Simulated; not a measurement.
# Which magnetic order has the lowest energy in NiO?

NiO, cubic, space group Fm3̄m (No. 225), with a = 4.172 Å. Several collinear patterns were run to self-consistency, and a Heisenberg model was made from the exchange couplings of one of them. Level: PBEsol+U, with U = 6 eV on Ni d.

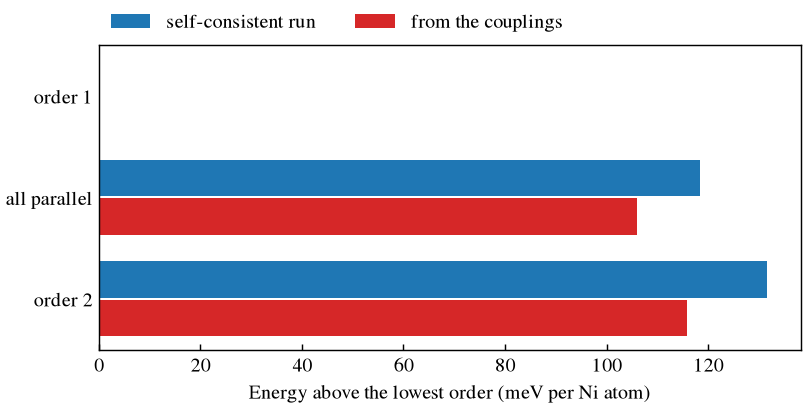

The table tells how many Ni neighbours at a given distance are antiparallel, for the strongest couplings that tell these orders apart (J in meV). Turning one neighbour from parallel to antiparallel adds 2J to the energy per atom.

| order | of 12 at 2.95 Å (J = 0.65) | of 6 at 4.17 Å (J = −9.40) | self-consistent (meV) | from couplings (meV) |
| --- | --- | --- | --- | --- |
| order 1 | 6 | 6 | 0.00 | 0.00 |
| all parallel | 0 | 0 | 118.3 | 105.9 |
| order 2 | 8 | 0 | 131.6 | 115.9 |

Of the three collinear orders, order 1 is lowest, 118.3 meV under the parallel one. By the couplings that comes mainly from the neighbours at 4.17 Å, of which 6 point the other way in order 1 and none in the parallel one. Order 2 costs the most, 131.6 meV. Other patterns weren't tried. The couplings were taken from small rotations of the moments in the lowest state alone, yet they place the other orders to within 15.7 meV. The measured Néel temperature is about 523 K (arXiv:1210.6675).

Values given without a source come from calculations.

Measured cost of the runs behind these results (PBEsol+U, spin-polarised, NiO, cutoff 420 eV), all on 4 threads of Intel Xeon Platinum 8488C (Sapphire Rapids), shared host:

| run | atoms | k-mesh | wall time |
| --- | --- | --- | --- |
| SCF | 2 | 12×12×12 | 4.2 s |
| SCF | 4 | 12×6×12 | 3.5 s |
| SCF | 4 | 12×12×6 | 2.8 s |
| SCF, exchange couplings and bands, from a saved state | 4 | 12×12×6 | 3.4 min |

Each time is that of one step. Some steps read the files of earlier runs, which need not all be listed here.
